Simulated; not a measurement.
# Charge state −1 of H_O in Na2WO4 (Fd-3m), part 2 of 2

Aim: the structure, spin and electronic states of H_O in Na2WO4 (Fd-3m) with charge −1. The model is a cell of 56 host atoms with 1 O taken out and 1 H put in.

Plane-wave PAW DFT, PBEsol; relaxation and single points of a defect supercell at fixed charge in a uniform background.

So far: The structure; Relaxation, PBEsol.

**2. Relaxation, PBEsol (continued)**

Level of this step: plane-wave PAW DFT, PBEsol; relaxation of all atoms of a defect supercell at fixed charge in a uniform background.

Relaxation path:

| step | energy less that of the first step (eV) | largest force component (eV/Å) |
| --- | --- | --- |
| 1 | 0.0000 | 4.1906 |
| 2 | -1.2306 | 0.8679 |
| 3 | -1.5378 | 0.6038 |
| 4 | -1.8537 | 0.8495 |
| 5 | -2.1250 | 0.6527 |
| 6 | -2.2858 | 0.4064 |
| 7 | -2.3921 | 0.3125 |
| 8 | -2.4910 | 0.2565 |
| 9 | -2.5875 | 0.2751 |
| 10 | -2.6240 | 0.1923 |
| 11 | -2.6355 | 0.1249 |
| 12 | -2.6372 | 0.0729 |
| 13 | -2.6384 | 0.0487 |
| 14 | -2.6386 | 0.0189 |
| 15 | -2.6386 | 0.0043 |

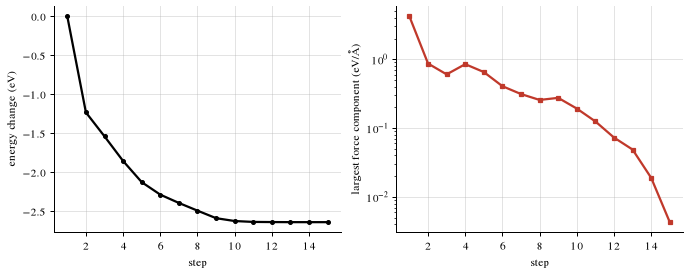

Energy and largest force along the relaxation.

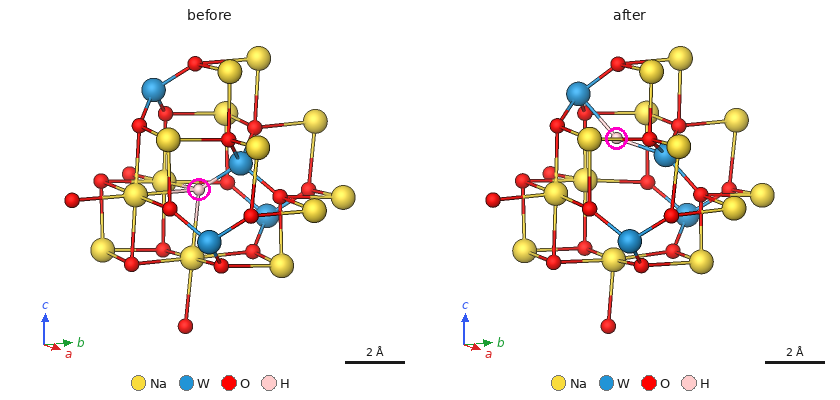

Before and after: the atoms that start within 5 Å of the centre. H53, which moves most, is ringed if it is among them.

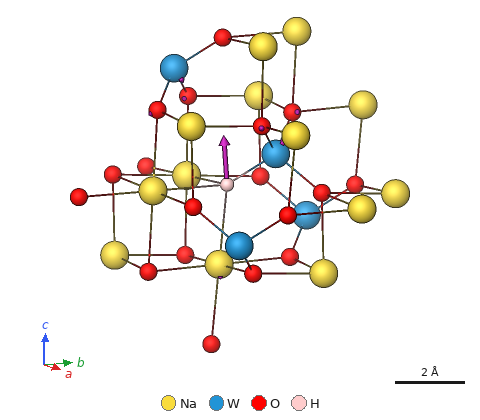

Displacements in the relaxation from the typed sites near the centre, scaled, the mean shift taken out; the longest in the cell stands for 1.72 Å.

The atoms that moved most (Å, from the sites as typed, ahead of the random displacement, the mean shift of all atoms taken out):

| atom | dx | dy | dz | length |
| --- | --- | --- | --- | --- |
| H53 | -0.134 | -0.133 | 1.710 | 1.721 |
| W24 | 0.100 | 0.100 | 0.242 | 0.280 |
| W17 | 0.097 | 0.097 | -0.182 | 0.227 |
| O33 | 0.099 | 0.099 | -0.124 | 0.187 |
| O42 | -0.084 | 0.158 | -0.015 | 0.179 |
| O47 | 0.158 | -0.084 | -0.015 | 0.179 |
| O29 | -0.121 | -0.006 | -0.062 | 0.136 |
| O25 | -0.006 | -0.121 | -0.062 | 0.136 |

The largest force component ends at 0.0043 eV/Å, within the tolerance of 0.01 eV/Å. The energy fell by 2.64 eV, counted from the randomly displaced start.

Neighbours of H53 at the end:

| atom | distance (Å) |
| --- | --- |
| W24 | 1.842 |
| W17 | 2.018 |
| O29 | 2.322 |
| O25 | 2.322 |
| O42 | 2.379 |
| O47 | 2.380 |
| O37 | 2.566 |
| Na1 | 2.934 |
| Na5 | 2.934 |

**3. Single point**

This run also reports how far each state near the gap is spread.

File qm1.point/input.yaml:

```yaml
crystal:
  checkpoint: "../qm1.relax_smeared.run"
  host: checkpoint
total_charge: -1
basis:
  ecutwfc: 420
  xc_grid: 2
hamiltonian:
  xc: pbesol
kpoints:
  mp_grid: { grid: [1, 1, 1] }
scf:
  occupations: { method: fermi_dirac, width: 0.01 }
  max_iter: 100
output:
  forces: true
  eigenvalues: true
  charged_corrections:
    epsilon: 2.87
    static_epsilon: 6.09
    defect_position: [0.386712, 0.386712, 0.386712]
  eigenstates: { localisation: true }
  populations: true
  band_densities: [{ bands: [v1, v1] }, { bands: [c1, c1] }]
  write_density: true
  write_potential: true
  volumetric_format: npy
  elf: true
checkpoint:
  read: "../qm1.relax_smeared.run"
  write: "../qm1.point.run"
  compress: false
  write_wavefunctions: false
  write_every: 100000
```

Launch:

```console
> dft run input.yaml --threads 4 --pin off --max-ram 7536MiB --backend cpu --events-out ev --progress --plain --runs-dir out
```

Numbers of over 12 decimals in the logs are rounded to 6 here.

What it wrote:

```text
[...]
crystal.checkpoint: the structure is that of <dir>, a `relax` run, at its step 15: its result, under pbesol at a charge of -1 e; 56 atoms read, 0 with a starting moment; crystal.structure_sha256 for this input is
[...]
Crystal: 56 atoms, lattice volume = 755.835 Å³
Basis set: ecut = 420 eV, 14771 PW (Γ), exchange–correlation on 128×128×128 points (8 copies of the dense FFT grid, shifted against one another)
Bands: 278, of which v1, the nominal top of the filled ones, is band 222 counted from 1 (221 counted from 0)
Symmetry: 1 space group operations
[...]
k-points: 1
[...]
Stability of the state it starts from, as read at its close in the unpolarized treatment: not read negative (Ritz values of 1 − χ₀K, real part plus size of imaginary part, from 1.2 to 2.0, by its mixing steps under no symmetry)
[...]
SCF iter   1: F=—  HF=-123096.722858 eV  |F-HF|=—  |Δ(HF+E_count)|=         —  Δρ=2.09e-6  dr2=3.37e-8  ethr=2.39e-11  ⟨swp⟩=3.0  Hψ=434  notcnv=0
[...]
SCF iter   2: F=-123096.722858 eV  HF=-123096.722858 eV  |F-HF|=1.43e-9  |Δ(HF+E_count)|=   2.52e-9  Δρ=1.19e-6  dr2=1.14e-8  ethr=7.58e-12  ⟨swp⟩=8.0  Hψ=1406  notcnv=0
SCF 1 converged in 2 iterations: F = -123096.722858 eV  dr2 = 1.14e-8
[...]
SCF converged after 2 iterations
Free energy (F): -123096.722858 eV
[...]
Internal energy: -123096.722858 eV  (E = F + TS)
E sigma→0 (E₀):  -123096.722858 eV
Fermi energy:    8.588527 eV
[...]
--- Forces (eV/Å), atoms counted from 1 ---
  atom   1  Na     0.00064897     0.00064118     0.00119875
  atom   2  Na     0.00011619     0.00014636    -0.00002661
  [... 2 atoms left out ...]
  atom   5  Na     0.00027270     0.00042443     0.00106132
  [... 3 atoms left out ...]
  atom   9  Na    -0.00056517    -0.00033300     0.00031360
  [... 14 atoms left out ...]
  atom  24  W     -0.00163507    -0.00255190     0.00428104
  [... 1 atom left out ...]
  atom  26  O     -0.00046954     0.00026526     0.00006084
  [... 7 atoms left out ...]
  atom  34  O      0.00034090    -0.00058884     0.00017933
  [... 7 atoms left out ...]
  atom  42  O     -0.00120529     0.00074655    -0.00041160
  [... 4 atoms left out ...]
  atom  47  O     -0.00004657    -0.00095807    -0.00148087
  [... 4 atoms left out ...]
  atom  52  O      0.00281688     0.00280547    -0.00281016
  atom  53  H     -0.00002525    -0.00131066     0.00048010
  [... 3 atoms left out ...]
  max |Σ_I F_I| component: 1.86e-4 eV/Å
--- Charged-cell corrections in eV (Makov–Payne, q = -1.000 e, ε = 2.870 of the electrons, 6.090 with the ions) ---
[...]
E_corr1          = +0.781392  (monopole, q²α_M/2εL)
  F Makov-Payne    = n/a  (the rows are of the electrons' constant alone; dft place-levels tells what screens the charge)
[...]
--- Band table (eV) ---
[...]
--- Löwdin populations: 56 sites ---
  site symbol       q [e]
     0     Na      8.2946
     1     Na      8.2671
  [... 2 atoms left out ...]
     4     Na      8.2946
  [... 3 atoms left out ...]
     8     Na      8.3057
  [... 14 atoms left out ...]
    23      W     12.9670
  [... 1 atom left out ...]
    25      O      6.7439
  [... 7 atoms left out ...]
    33      O      6.7407
  [... 7 atoms left out ...]
    41      O      6.7798
  [... 4 atoms left out ...]
    46      O      6.7798
  [... 4 atoms left out ...]
    51      O      6.8050
    52      H      1.3016
  [... 3 atoms left out ...]
  spilling = 0.004639 (of n_electrons = 444.000000)
--- Band densities, each state counted as filled ---
  window                                       electrons  max residual (eV)  cut levels
  bands: [v1, v1]                               2.000000             1.2e-9           0
  bands: [c1, c1]                               2.000000             2.5e-5           0
```

Elapsed: 3.8 s, on 4 threads of Arm Neoverse V2, shared host; peak memory 0.85 GiB; 12 s of CPU time.

From eigenstates.tsv, first k-point; energies on the run's zero. The participation number counts the atoms that a state is spread over, of 56; bands count from 0.

| spin | band | energy (eV) | occupation | participation | largest share on | share |
| --- | --- | --- | --- | --- | --- | --- |
| both | 216 | 4.403 | 2.00 | 10.6 | O33 | 0.15 |
| both | 217 | 4.449 | 2.00 | 5.7 | O33 | 0.35 |
| both | 218 | 4.494 | 2.00 | 8.0 | O37 | 0.21 |
| both | 219 | 4.597 | 2.00 | 4.1 | O52 | 0.43 |
| both | 220 | 5.340 | 2.00 | 6.3 | H53 | 0.32 |
| both | 221 | 7.842 | 2.00 | 4.5 | W24 | 0.44 |
| both | 222 | 9.335 | 0.00 | 27.4 | W24 | 0.10 |
| both | 223 | 9.384 | 0.00 | 18.1 | W17 | 0.14 |
| both | 224 | 9.409 | 0.00 | 14.5 | W23 | 0.17 |
| both | 225 | 9.411 | 0.00 | 11.9 | W21 | 0.24 |
| both | 226 | 9.428 | 0.00 | 14.4 | W19 | 0.15 |

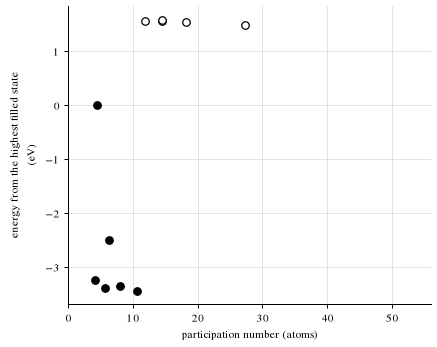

States next to the filling edge at the first k-point: energy against spread. Filled marks are occupied, open marks empty.

Under PBEsol at the zone centre alone, the highest filled state is spread over 4 of 56 atoms, and the lowest empty one, 1.49 eV above it, is spread over 27 of 56 atoms.

Löwdin populations of the atoms near the centre, and their excess over far atoms of the same element, which can also hold differences between inequivalent host sites (the log counts sites from 0):

| atom | distance from the centre (Å) | electrons | excess |
| --- | --- | --- | --- |
| H53 | 1.72 | 1.302 | - |
| W24 | 2.04 | 12.967 | 0.686 |
| Na1 | 2.43 | 8.295 | 0.022 |
| Na5 | 2.44 | 8.295 | 0.022 |
| Na9 | 2.52 | 8.306 | 0.033 |
| O52 | 2.91 | 6.805 | 0.066 |
| O42 | 3.01 | 6.780 | 0.041 |
| O47 | 3.02 | 6.780 | 0.041 |

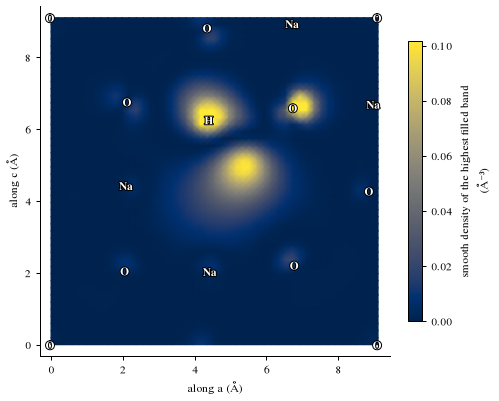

Smooth density of the highest filled band in the ac plane at fractional y = 0.387, through the centre, with atoms of Na and O and H within 0.45 Å of it.

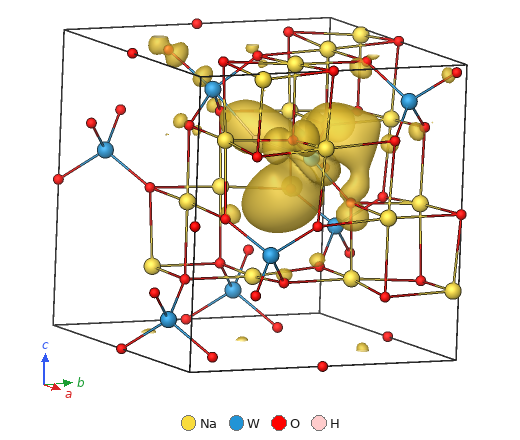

Surface of smooth density of the highest filled band = 0.018 Å⁻³, which holds about 70 % of the integral of its size. Bonds to atoms that aren't drawn are left out.

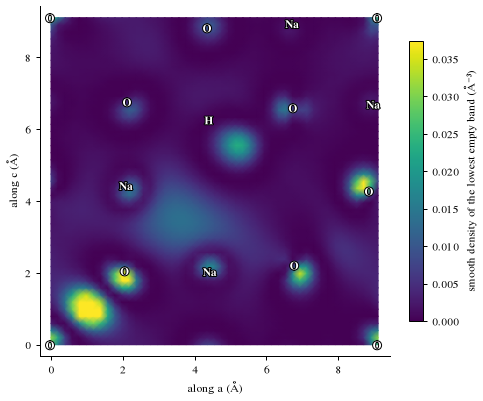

Smooth density of the lowest empty band in the ac plane at fractional y = 0.387, through the centre, with atoms of Na and O and H within 0.45 Å of it.

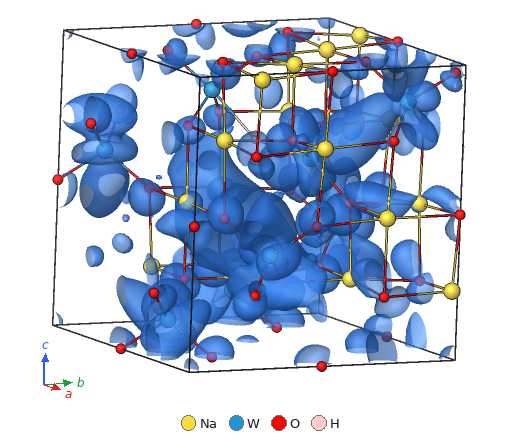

Surface of smooth density of the lowest empty band = 0.0037 Å⁻³, which holds about 70 % of the integral of its size. Bonds to atoms that aren't drawn are left out.

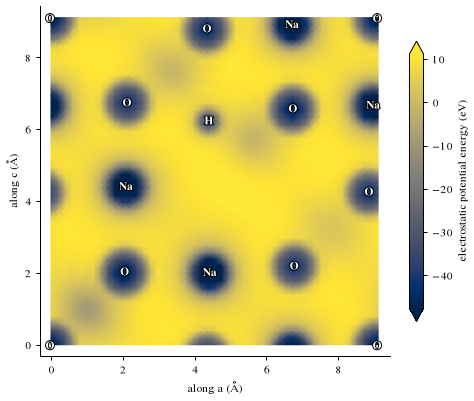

Electrostatic potential energy in the ac plane at fractional y = 0.387, through the centre, with atoms of Na and O and H within 0.45 Å of it. With pseudopotentials it is smooth inside the atoms' cores, unlike the true potential.

From the caveats of place-levels on the PBEsol run of this state at the zone centre alone, each cut to its opening words:

- charge −1: its only k-point is the zone centre, where a defect's energies can be off by tenths of an eV or more
- charge −1: its alignment with the host at atomic sites is doubtful: the mean over the far sites moves by +0.1691 eV from their farther parts to their nearer, more than [...]
- charge −1: its displacements don't fall off away from the defect: farther atoms stand 0.053 Å off the host's places

**4. Outcome**

```
charge                                                                 : −1
total moment                                                           : none, the run has no spin polarisation
energy gained in the first finished relaxation of this state as set up : 2.64 eV, from the randomly displaced start
largest displacement from the ideal sites                              : 1.72 Å
neighbours of H53                                                      : W 1.84, W 2.02, O 2.32, O 2.32, O 2.38, O 2.38 Å
correction by place-levels, image charge and alignment (PBEsol)        : 0.38 eV
move of H53 off its site                                               : 1.72 Å
highest filled state at the first k-point                              : spread over 4 of 56 atoms
lowest empty state at the first k-point                                : 1.49 eV above it, spread over 27 of 56 atoms
```

**Reading.** At charge −1 the cell relaxes by 2.64 eV from its start (a figure that depends in part on that start) in its first finished relaxation; after the last one (PBEsol) atoms stand up to 1.72 Å from the ideal sites; at the first k-point the highest filled state is spread over 4 of 56 atoms and the lowest empty one lies 1.49 eV above it. place-levels (PBEsol) holds charge −1 at 0 μB, and puts (+1/−1) at 3.93 eV above the valence top, with a gap of 4.98 eV. The energy fell by 2.639 eV from the randomly displaced start; against the sites as typed, H53 ends farthest off, by 1.72 Å, once the mean shift is taken out. H53 ends 1.72 Å from where it was put, so the defect's name tells the start alone. Against a neutral run at the same places, place-levels reads the difference in charge as narrow (1.37 Å where it is widest against the cell, wide from 1.58 Å); the carrier so read can be that of either run. What this leaves open: sampling at the zone centre alone can move energies of charged and open-shell states by tenths of an eV or more in cells of this size; PBEsol makes the gap too small and tends to spread out bound carriers; spin–orbit coupling, which can matter with heavy atoms, is left out.

[Logs are printed without paths, hosts, clocks, repeated set-up lines and the standing remarks that a program may print on its own settings, such as how far it seeks lower states.]

[Hosts, paths, dates, database ids (printed as entryN), source tags and the programs' standing remarks are cut or masked in the printed files.]

[A defect's name tells the site on which it was built; relaxed atoms can leave that site.]

[For some hosts the program warned that the k-mesh of the response run may be too coarse for force constants and the static dielectric constant; such warnings are not shown here.]
